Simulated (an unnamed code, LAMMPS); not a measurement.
# Amorphous Si0.8Ge0.2 (132 atoms): a short ab initio trajectory

Aim: follow amorphous Si0.8Ge0.2 (132 atoms) for a short time with forces from DFT, then look at structure and electrons in the last frame.

Method: Kohn-Sham DFT, revPBE, PAW (set soft_2), plane waves, in the unnamed code.

**1. Starting point**

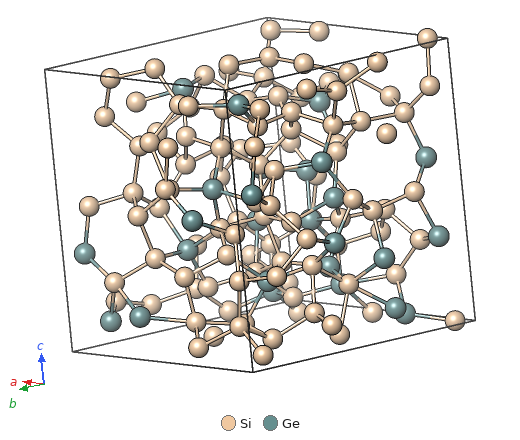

The cell as given, from a free direction (silicon light orange, germanium teal). Bonds to atoms that aren't drawn are left out. Some periodic images of atoms are drawn too.

The cell holds 132 atoms: 106 Si and 26 Ge. Cell: a = 14.027 Å, b = 14.027 Å, c = 14.027 Å, α = 90.0°, β = 90.0°, γ = 90.0°. 132 atoms (106 Si, 26 Ge) placed at random at 2.93 g/cm³, melted at 3500 K for 10 ps at fixed volume with the Tersoff potential (Tersoff, Phys. Rev. B 39, 5566 (1989)). Quenched from 3500 K to 500 K at 5 K/ps and fixed volume, annealed at 1000 K for 20 ps, held 5 ps.

What the set-up can't give: The quench rate of 5 K/ps is many orders above laboratory rates, so the cell is likely richer in defects and strain than a real sample. The network of bonds at the start is that of the classical potential that made the cell. Only the Γ point is sampled, in a cell whose shortest periodic width is 14 Å.

**2. Making the structure**

A classical potential makes the cell.

This step: classical MD, Tersoff potential (Tersoff, Phys. Rev. B 39, 5566 (1989)) (LAMMPS 22 Jul 2025 - Update 4).

Input file in.lmp:

```
# melt-quench of Si106Ge26
units metal
atom_style atomic
boundary p p p
region box block 0 14.0275 0 14.0275 0 14.0275
create_box 2 box
mass 1 28.0850   # Si
mass 2 72.6300   # Ge
create_atoms 1 random 106 331351 NULL overlap 1.98 maxtry 2000
create_atoms 2 random 26 331358 NULL overlap 1.98 maxtry 2000
pair_style tersoff
pair_coeff * * SiCGe.tersoff Si(D) Ge
neigh_modify delay 0 every 1 check yes
thermo_style custom step time temp pe press density
thermo_modify norm yes
timestep 0.001
thermo 100
min_style cg
minimize 1e-4 1e-4 200 2000
reset_timestep 0
velocity all create 3500 331352 mom yes dist gaussian
fix lim all nve/limit 0.05
fix lan all langevin 3500 3500 0.1 331353 zero yes
thermo 500
run 1000 post no
unfix lim
unfix lan
thermo 1666
fix md all nvt temp 3500 3500 0.1
run 10000 post no
unfix md
thermo 60000
fix md all nvt temp 3500 500 0.1
run 600000 post no
# [... 10 lines left out ...]
fix md all nvt temp 1000 500 0.1
run 10000 post no
unfix md
thermo 2500
fix md all nvt temp 500 500 0.1
run 5000 post no
unfix md
write_dump all custom glass.dump id type xs ys zs modify sort id
```

Started as:

```
$ lmp -in in.lmp -log none -nocite
```

Numbers of over 12 decimals in the logs are rounded to 6 here.

What it wrote:

```text
LAMMPS (22 Jul 2025 - Update 4)
Created orthogonal box = (0 0 0) to (14.0275 14.0275 14.0275)
Created 106 atoms
Created 26 atoms
   Step          Time           Temp          PotEng         Press         Density
         0   0              0             -2.0875572      154833.4       2.9270213
        56   0.056          0             -3.607456       22516.05       2.9270213
Minimization stats:
  Stopping criterion = energy tolerance
  Energy initial, next-to-last, final =
     -2.08755717278531  -3.60729936363011  -3.60745597179255
  Force two-norm initial, final = 99.617109 4.3004511
  Iterations, force evaluations = 56 90
   Step          Time           Temp          PotEng         Press         Density
         0   0              3500          -3.607456       45450.178      2.9270213
       500   0.5            3408.3236     -3.4697046     -21088.481      2.9270213
      1000   1              3433.998      -3.4932376      14375.562      2.9270213
   Step          Time           Temp          PotEng         Press         Density
      1000   1              3433.998      -3.4932376      14375.562      2.9270213
[... 2 lines left out ...]
      4998   4.998          3474.3171     -3.5014738      3752.9829      2.9270213
      6664   6.664          3483.8458     -3.4986944     -20595.046      2.9270213
      8330   8.33           3164.596      -3.48607        20371.487      2.9270213
      9996   9.996          3207.0262     -3.5190505     -24981.298      2.9270213
[... 1 line left out ...]
   Step          Time           Temp          PotEng         Press         Density
[... 12 lines left out ...]
   Step          Time           Temp          PotEng         Press         Density
[... 4 lines left out ...]
   Step          Time           Temp          PotEng         Press         Density
[... 8 lines left out ...]
   Step          Time           Temp          PotEng         Press         Density
[... 4 lines left out ...]
   Step          Time           Temp          PotEng         Press         Density
    646000   646            518.08399     -4.1583097     -2277.715       2.9270213
    647500   647.5          534.24426     -4.160956       568.52082      2.9270213
    650000   650            506.71431     -4.155793      -2092.8477      2.9270213
    651000   651            513.80364     -4.1623113     -2869.2162      2.9270213
```

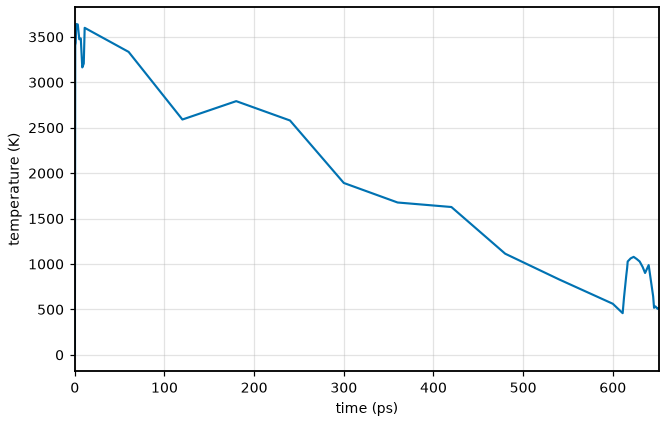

Temperature, plotted against time.

**3. Single point at the start**

The forces at the start show how far the geometry lies from a minimum of this functional.

Input file input.yaml:

```yaml
crystal:
  lattice:
    - [14.0275, 0.0, 0.0]
    - [0.0, 14.0275, 0.0]
    - [0.0, 0.0, 14.0275]
  atoms:
    - { symbol: Si, position: [0.73982, 0.09326, 0.32059] }
    - { symbol: Si, position: [0.55769, 0.60758, 0.68258] }
    - { symbol: Si, position: [0.91268, 0.93199, 0.50916] }
    - { symbol: Si, position: [0.57451, 0.31889, 0.81171] }
    - { symbol: Si, position: [0.46148, 0.46308, 0.25953] }
    - { symbol: Si, position: [0.59581, 0.32323, 0.09878] }
    - { symbol: Si, position: [0.51221, 0.82685, 0.10867] }
    - { symbol: Si, position: [0.27327, 0.80648, 0.43314] }
    - { symbol: Si, position: [0.79946, 0.14643, 0.9973] }
    - { symbol: Si, position: [0.38564, 0.92574, 0.04578] }
    - { symbol: Si, position: [0.79974, 0.82179, 0.54418] }
    - { symbol: Si, position: [0.66608, 0.91515, 0.48983] }
    - { symbol: Si, position: [0.94355, 0.4514, 0.2821] }
    - { symbol: Si, position: [0.16389, 0.57552, 0.12091] }
    - { symbol: Si, position: [0.4973, 0.49283, 0.42566] }
    - { symbol: Si, position: [0.5491, 0.65136, 0.4065] }
    - { symbol: Si, position: [0.81757, 0.18267, 0.83545] }
    - { symbol: Si, position: [0.90116, 0.68863, 0.83478] }
    - { symbol: Si, position: [0.4922, 0.06165, 0.00415] }
    - { symbol: Si, position: [0.34166, 0.26817, 0.62226] }
    - { symbol: Si, position: [0.20492, 0.85996, 0.28264] }
    - { symbol: Si, position: [0.84065, 0.07486, 0.58282] }
    - { symbol: Si, position: [0.58768, 0.11373, 0.2447] }
    - { symbol: Si, position: [0.71294, 0.63202, 0.71646] }
    - { symbol: Si, position: [0.31668, 0.62491, 0.78066] }
    - { symbol: Si, position: [0.4761, 0.64098, 0.8312] }
    - { symbol: Si, position: [0.65118, 0.02865, 0.80154] }
    - { symbol: Si, position: [0.37834, 0.87253, 0.89239] }
    - { symbol: Si, position: [0.08042, 0.02599, 0.99822] }
    - { symbol: Si, position: [0.03977, 0.27731, 0.70996] }
    - { symbol: Si, position: [0.3372, 0.0639, 0.15065] }
    - { symbol: Si, position: [0.80946, 0.39662, 0.63326] }
    [... 94 atom lines left out ...]
    - { symbol: Ge, position: [0.29066, 0.3397, 0.47582] }
    - { symbol: Ge, position: [0.15399, 0.02462, 0.57113] }
    - { symbol: Ge, position: [0.05864, 0.07816, 0.30855] }
    - { symbol: Ge, position: [0.05769, 0.32771, 0.27671] }
    - { symbol: Ge, position: [0.05905, 0.53851, 0.36922] }
    - { symbol: Ge, position: [0.65416, 0.4013, 0.38058] }
kpoints:
  mp_grid: { grid: [1, 1, 1] }
hamiltonian:
  xc: revpbe
scf:
  occupations: { method: fermi_dirac, width: 0.025 }
output:
  forces: true
  stress: true
```

Started as:

```
$ dft run input.yaml --threads 8 --pin off --max-ram 15872MiB --backend cpu --events-out ev --progress --plain --runs-dir out
```

What it wrote:

```text
Engine: dft, aarch64-unknown-linux-gnu
Pseudopotentials: kind: paw
Pseudopotential: Si, paw, valence charge 4, recommended cutoff 420 eV (normal), Si.paw
Pseudopotential: Ge, paw, valence charge 14, recommended cutoff 420 eV (normal), Ge.paw
Functional definition: revPBE
  parameter kappa = 1.245
  parameter beta = 0.066725
  exchange = pbe_x(kappa = kappa, mu = beta*pi^2/3)
  correlation = pbe_c(beta = beta)
Crystal: 132 atoms, lattice volume = 2760.202 Å³
Basis set: ecut = 420 eV, 54171 PW (Γ), exchange–correlation on 192×192×192 points (8 copies of the dense FFT grid, shifted against one another)
Bands: 526, of which v1, the nominal top of the filled ones, is band 394 counted from 1 (393 counted from 0)
Symmetry: 1 space group operations
Space group: P1 (ITA 1), of the structure as read, at distance tolerance 1.4e-4 Å
k-points: 1
Non-local potential: Si, projectors of the file, l = 0: 2, l = 1: 2, l = 2: 2
Non-local potential: Ge, projectors of the file, l = 0: 2, l = 1: 2, l = 2: 3, l = 3: 1
PAW form: soft (Blöchl's): semilocal exchange-correlation on the pseudo side does not see the compensation charge
PAW frozen core: Si, regenerated for the run's functional, and the local potential with it (the file was generated under x = pbe(κ = 0.804, μ = 0.219515), c = pbe(β = 0.066725))
PAW frozen core: Ge, regenerated for the run's functional, and the local potential with it (the file was generated under x = pbe(κ = 0.804, μ = 0.219515), c = pbe(β = 0.066725))
PAW one-centre angular grid: Si, 110 points (default); XC on 64 Gauss nodes
PAW one-centre angular grid: Ge, 590 points (default); XC on 64 Gauss nodes
Initial density: superposition of atomic densities (neutral atoms: chi_scale 0, normalization atom), corrected by the library's trained network
Initial wavefunctions: pseudopotential atomic-orbital guess
Functional: x = revpbe(κ = 1.245, μ = 0.219515), c = pbe(β = 0.066725)
SCF iter   1: F=—  HF=-179368.883961 eV  |F-HF|=—  |Δ(HF+E_count)|=         —  Δρ=3.90e-3  dr2=1.59e0  ethr=1.77e-3  ⟨swp⟩=7.0  Hψ=2194  notcnv=0  defer=42
preconditioner: auto → Kerker (q_TF=auto, 2.214 Å⁻¹)  [metal: Δε(μ)=0.025 eV  Ē_g=7.579 eV  σ=0.025 eV  W_gap=0.25  n_scr=484 (ndim 8)  ℏωp=16.2 eV  f_vac=0.006  D(μ)=38.08/eV (n_scr^D=178)]
SCF iter   2: F=—  HF=-179368.759774 eV  |F-HF|=—  |Δ(HF+E_count)|=   1.24e-1  Δρ=2.32e-3  dr2=6.23e-1  ethr=2.02e-4  ⟨swp⟩=2.0  Hψ=606  notcnv=0  defer=103
SCF iter   3: F=—  HF=-179368.717438 eV  |F-HF|=—  |Δ(HF+E_count)|=   4.23e-2  Δρ=8.70e-4  dr2=4.27e-2  ethr=7.91e-5  ⟨swp⟩=3.0  Hψ=756  notcnv=0  defer=110
SCF iter   4: F=—  HF=-179368.701969 eV  |F-HF|=—  |Δ(HF+E_count)|=   1.55e-2  Δρ=3.73e-4  dr2=1.80e-2  ethr=5.42e-6  ⟨swp⟩=2.0  Hψ=810  notcnv=0  defer=110
SCF iter   5: F=—  HF=-179368.704965 eV  |F-HF|=—  |Δ(HF+E_count)|=   3.00e-3  Δρ=1.53e-4  dr2=3.82e-3  ethr=2.28e-6  ⟨swp⟩=2.0  Hψ=556  notcnv=0  defer=110
SCF iter   6: F=—  HF=-179368.705799 eV  |F-HF|=—  |Δ(HF+E_count)|=   8.34e-4  Δρ=6.69e-5  dr2=6.97e-4  ethr=4.85e-7  ⟨swp⟩=2.0  Hψ=750  notcnv=0  defer=110
SCF iter   7: F=—  HF=-179368.706072 eV  |F-HF|=—  |Δ(HF+E_count)|=   2.73e-4  Δρ=4.82e-5  dr2=1.94e-4  ethr=8.85e-8  ⟨swp⟩=2.0  Hψ=811  notcnv=0  defer=110
SCF iter   8: F=—  HF=-179368.706103 eV  |F-HF|=—  |Δ(HF+E_count)|=   3.06e-5  Δρ=2.28e-5  dr2=6.99e-5  ethr=2.46e-8  ⟨swp⟩=2.0  Hψ=811  notcnv=0  defer=110
SCF iter   9: F=—  HF=-179368.706301 eV  |F-HF|=—  |Δ(HF+E_count)|=   1.99e-4  Δρ=8.77e-6  dr2=1.39e-5  ethr=8.87e-9  ⟨swp⟩=2.0  Hψ=925  notcnv=0  defer=110
SCF iter  10: F=—  HF=-179368.706309 eV  |F-HF|=—  |Δ(HF+E_count)|=   7.53e-6  Δρ=4.21e-6  dr2=1.93e-6  ethr=1.76e-9  ⟨swp⟩=2.0  Hψ=806  notcnv=0  defer=110
SCF iter  11: F=—  HF=-179368.706310 eV  |F-HF|=—  |Δ(HF+E_count)|=   9.76e-7  Δρ=3.25e-6  dr2=8.22e-7  ethr=2.45e-10  ⟨swp⟩=2.0  Hψ=811  notcnv=0  defer=110
SCF iter  12: F=—  HF=-179368.706310 eV  |F-HF|=—  |Δ(HF+E_count)|=   8.32e-8  Δρ=1.36e-6  dr2=2.10e-7  ethr=1.04e-10  ⟨swp⟩=2.0  Hψ=811  notcnv=0  defer=110
SCF iter  13: F=-179368.706310 eV  HF=-179368.706310 eV  |F-HF|=5.56e-9  |Δ(HF+E_count)|=   1.03e-7  Δρ=6.99e-7  dr2=5.54e-8  ethr=1.27e-11  ⟨swp⟩=4.0  Hψ=1509  notcnv=0
SCF 1 converged in 13 iterations: F = -179368.706310 eV  dr2 = 5.54e-8
  greatest PAW one-centre occupation: 0.998 electrons in one spin orbital (limit 2), on the Ge atom at site 115 (counted from 0), in its partial waves of l = 2
SCF converged after 13 iterations
Free energy (F): -179368.706310 eV
Harris-Foulkes:  -179368.706310 eV  (|F-HF|=5.56e-9)
Internal energy: -179368.630654 eV  (E = F + TS)
E sigma→0 (E₀):  -179368.668482 eV
Entropy (-TS):   -0.075656 eV (-0.573 meV/atom)
Fermi energy:    6.864091 eV
--- Per-component energies (eV) ---
  E_band       = -3793.958090
  E_kinetic    = 7108.171737
  E_local      = -87925.602926  (includes V_loc(G=0)·N_el)
  E_nonlocal   = 13549.139636
  E_hartree    = 39186.134338
  E_xc         = -7796.679314
  E_vxc        = -6588.316264  (∫ρ·V_xc dr)
  E_paw        = -107166.340435  (= ΣΔE_a)
  E_vpaw       = -8309.607035  (= ΣTr[D̂ρ^β])
  E_aug_tail   = 0.008834  (compensation charges beyond the density's cutoff)
  E_ewald      = -36318.057950
  E_core_change = -5.404573  (= ΣΔE_core)
  E_smearing   = -0.075656  (= −TS)
  E_closure    = 0.000000  (closes the sum)
  Σ components = -179368.706310   (vs F -179368.706310, Δ=0.00e0)
--- Forces (eV/Å), atoms counted from 1 ---
  atom   1  Si    -0.09658015     0.21055208    -1.40186958
  atom   2  Si    -0.53850398    -0.22725610     0.38420236
  atom   3  Si     0.06937552     1.05677163     0.93801986
  atom   4  Si    -0.49616616     0.54572107     0.60943433
  atom   5  Si     0.71929920     0.77736056     0.56260109
  atom   6  Si     0.78172456     0.56141596    -0.05236390
  atom   7  Si    -0.87211125     0.12581986     0.33000133
  atom   8  Si    -0.18882743    -0.32704678     0.03051857
  atom   9  Si     0.21582332    -0.80727940    -0.08395717
  atom  10  Si     0.44805373     0.11927897     1.01992406
  atom  11  Si    -0.89768599    -0.00430154     0.57054607
  atom  12  Si     0.31563178    -0.31342925    -0.70578357
  atom  13  Si    -1.05564701     0.38581319     0.06149734
  atom  14  Si    -0.18637334     0.63862676    -0.10614395
[...]
atom 131  Ge    -0.00901418     0.94999913     0.24718228
  atom 132  Ge    -0.02949763    -0.39420252    -1.30767205
  max |Σ_I F_I| component: 2.26e-5 eV/Å
--- Stress (GPa, compression-positive) ---
        1.732017       0.064009      -0.169300
        0.064009       1.296640      -0.577601
       -0.169300      -0.577601       0.956713
  P = ⅓ Tr σ = 1.3285 GPa (13.285 kbar)
```

Run time: 27 s. Hardware: 8 threads of Arm Neoverse V2, shared host; peak memory 3.8 GiB; 3.3 min of CPU time.

Reading the cycles: dr2 is the Hartree energy of the density residual (eV), the measure of convergence; HF is the Harris–Foulkes estimate of the energy, which meets the free energy F at convergence.

Read from the output:

```
free energy            : -179368.7063 eV
free energy per atom   : -1358.8538 eV/atom
SCF cycles             : 13
pressure               : 1.328 GPa
r.m.s. force component : 0.6174 eV/Å
longest force          : 2.858 eV/Å
Fermi energy           : 6.864 eV
```

The r.m.s. force component of 0.62 eV/Å and the pressure of 1.3 GPa set the starting point.

Neighbours are counted within 2.88 Å (Si-Si), 2.93 Å (Si-Ge), 2.88 Å (Ge-Ge).

Length of the force by element and coordination:

```
element  coordination  atoms  mean length of the force (eV/Å)  spread  least  most
     Ge           all     26                             1.01   0.345  0.297  1.90
     Ge             4     24                             1.02   0.320  0.463  1.90
     Ge             5      2                            0.831   0.535  0.297  1.37
     Si           all    106                            0.974   0.444  0.103  2.86
     Si             4     88                             1.02   0.438  0.143  2.86
     Si             5     18                            0.729   0.387  0.103  1.40
```

(Part 1 of 3 ends here.)

[Logs are printed without paths, hosts, clocks, repeated set-up lines and the standing remarks that a program may print on its own settings, such as how far it seeks lower states.]

[Hosts, paths, dates, database ids (printed as entryN), source tags and the programs' standing remarks are cut or masked in the printed files.]
